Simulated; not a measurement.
# Al3Ni2(100) (P-3m1 bulk, slab 7 Å thick) with one adsorbed CO2 per surface cell: simulated STM, part 4 of 4

Aim: relax Al3Ni2(100) (P-3m1 bulk, slab 7 Å thick) with one adsorbed CO2 per surface cell, then simulate its STM images at several biases, and see how charge moves on adsorption.

DFT PBE+D3(BJ), scalar-relativistic, plane waves, PAW. Earlier steps stand in the parts before.

## 8. The adsorbate layer alone

input.yaml reads:

```yaml
crystal:
  lattice:
    - [3.99419573, 0.0, 0.0]
    - [0.0, 4.880862, 0.0]
    - [0.0, 0.0, 27.6381500602]
  atoms:
    - { symbol: O, position: [-0.0934504223, 0.0429426067, 0.7026638053] }
    - { symbol: C, position: [0.0834322891, 0.877522546, 0.6858150328] }
    - { symbol: O, position: [0.2614060798, 0.711537901, 0.6691515558] }
basis:
  ecutwfc: 420.0
  fft_grid_basis: typed
kpoints:
  mp_grid: { grid: [7, 5, 1] }
hamiltonian:
  xc: pbe
  dispersion: d3bj
  pseudopotentials: { kind: paw }
scf:
  occupations: { method: gaussian, width: 0.1 }
output:
  forces: true
  eigenvalues: true
  write_density: true
  volumetric_format: npy
efield:
  axis: 3
  dipole_correction: true
  ramp_width: 0.04
```

On the command line:

```
dft run input.yaml --threads 4 --pin off --max-ram 8847MiB --backend cpu --events-out ev --progress --plain --runs-dir out
```

The log of the run, cut to the lines that bear on the results:

```text
Warning: RAYON_NUM_THREADS=4 ignored (pool sized by the plan → 4); use --threads N
[...]
Pseudopotentials: kind: paw
Pseudopotential: O, paw, valence charge 6, recommended cutoff 420 eV (normal), O.paw
Pseudopotential: C, paw, valence charge 4, recommended cutoff 420 eV (normal), C.paw
Functional definition: PBE
[...]
Crystal: 3 atoms, lattice volume = 538.809 Å³
[...]
Levels:          The Fermi level and band energies are counted from a zero that moves with the ramp; work functions are not
[...]
--- Forces (eV/Å), atoms counted from 1 ---
  atom   1  O     -0.02815065     0.05748506     0.01451298
  atom   2  C      0.14725644    -0.15453272    -0.04466151
  atom   3  O     -0.11910203     0.09704848     0.03015690
[...]
--- Band table (eV; the first three rows and the last of 18) ---
  k-point 0: bands = ["-28.5192", "-27.4882", "-13.2713", "-12.1336", "-12.0375", "-11.7726", "-8.6949", "-8.4698", "-1.2452", "-0.1857", "0.2054", "0.3243"]
[...]
```

Run time: 4 s. Hardware: 4 threads of Arm Neoverse V2, shared host; peak memory 0.68 GiB.

Read from this run: gap on the mesh 7.01 eV.

## 9. Density difference of adsorption

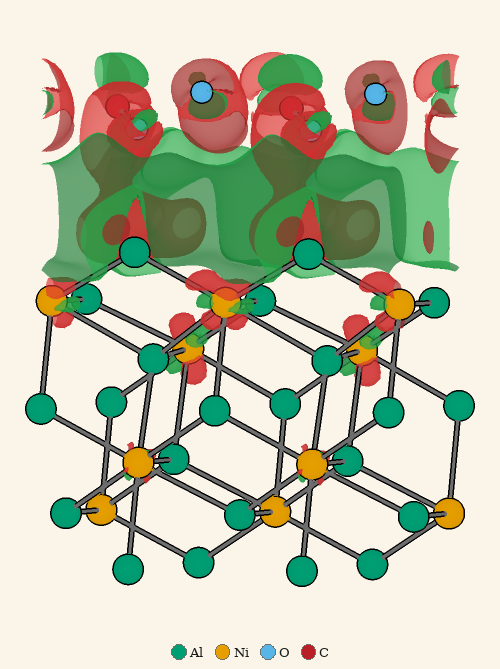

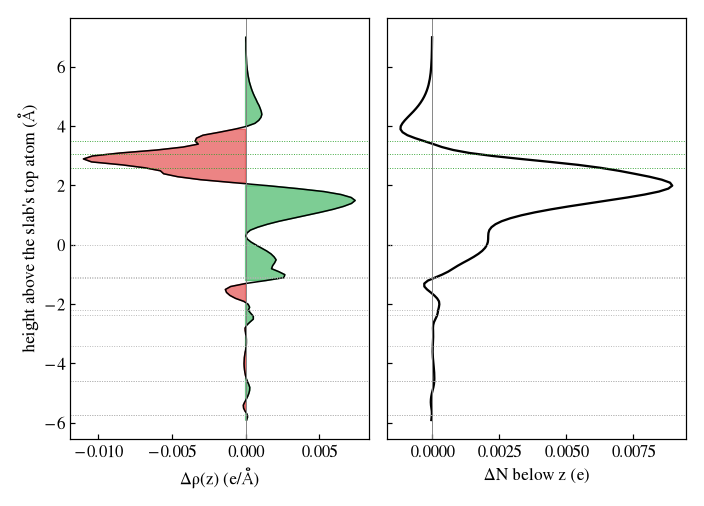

Change of the electron density on adsorption for Al3Ni2(100) (P-3m1 bulk, slab 7 Å thick) with one adsorbed CO2 per surface cell: slab with adsorbate minus slab and adsorbate layer alone, all at the adsorbed geometry.

Isosurfaces at ±8.0 × 10⁻⁴ e/Å³ (green: gain, red: loss), seen from the side.

Plane sums of the change and their running integral; dotted lines mark atoms (green: adsorbate).

The densities are valence pseudo-densities (PAW), so the change isn't the true one inside the atomic spheres.

Does the adsorbate gain or lose electrons?

Almost no charge crosses the mid-plane, and 0.04 electrons are displaced in all. The induced dipole is +0.02 e Å per cell along the outward normal.

What are the binding and the change of the work function?

The interaction energy at fixed geometry is −0.14 eV per adsorbate: physisorption. The top face's vacuum level stands 3.77 eV above the Fermi level with the adsorbate and 3.92 eV for the slab alone at the same geometry (−0.15 eV).

## 10. Summary of results

What follows sums up all 4 parts.

```
                                 quantity         value
                  work function, top face       3.83 eV
              gap of the slab on its mesh  none (metal)
     corrugation at −0.25 V, tip 4.5 Å up         26 pm
     corrugation at +0.25 V, tip 2.4 Å up         80 pm
     interaction energy at fixed geometry      -0.14 eV
height of the adsorbate over the top atom        2.59 Å
```

What this shows: At −0.25 V the brightest spots lie over the C atom of the adsorbate; the darkest points are over hollow sites. At +0.25 V the brightest spots lie over the C atom of the adsorbate; the darkest points are over hollow sites. The interaction energy at fixed geometry is −0.14 eV per adsorbate: physisorption. The model has an s-wave tip and no tip-sample forces.

The gaps are Kohn-Sham values of a semilocal functional, not quasiparticle or optical gaps. Such gaps usually fall short of the measured ones.
